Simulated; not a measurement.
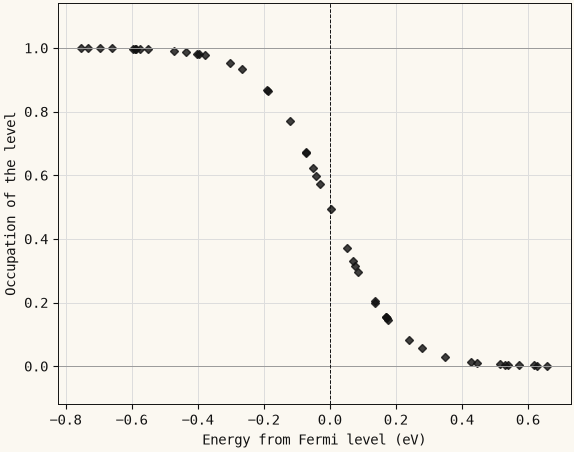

Occupations of the one-electron levels of the k mesh against their energy, from a run on Al7O5 (defect cell), 12 atoms in the cell, with the program.

**Name the smearing function and its width.**

Fermi-Dirac smearing with a width of 0.1 eV. The occupations stay between 0 and 1 and have long exponential tails; the slope at the Fermi level is 1/(4 × width).

The run behind this (12 atoms in its input) took 3.2 min on one thread of Arm Neoverse V2. The host was shared with other jobs. The program was a development build.
